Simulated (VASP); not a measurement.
# Electronic density of states of NiGe

NiGe in the orthorhombic space group Pnma; a = 5.333 Å, b = 3.429 Å and c = 5.726 Å. A PBEsol calculation by VASP (a plane-wave cutoff of 450 eV and 9 × 14 × 8 k-points). Zero is the Fermi level.

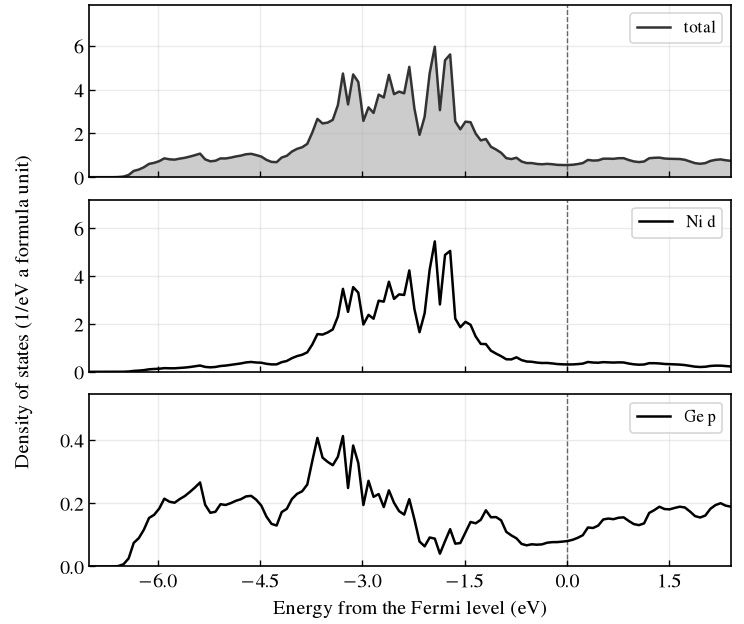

The density of states at the Fermi level is 0.55 per eV and formula unit; within 0.3 eV of it the states are mostly Ni d (about 55 %), then Ge p (15 %). That is little beside the 1.8 that the 2 eV below average. From about −6.5 eV up to zero the filled states follow one another without a break and hold 12 electrons a formula unit; taken together they are mostly Ni d (about 70 %). The run's other 12 electrons a formula unit lie deeper. The curves by orbital and the shares of the total count only what lies inside spheres round the atoms; the rest lies between them. Spin–orbit coupling isn't included.

Cost of the run (VASP, SCF and DOS, PBEsol, spin-polarised, NiGe, 8 atoms, k-mesh 9×14×8, cutoff 450 eV): 16 min of wall time on 2 MPI ranks of Intel Xeon Platinum 8259CL at 2.50GHz (Skylake/Cascade Lake), shared host.
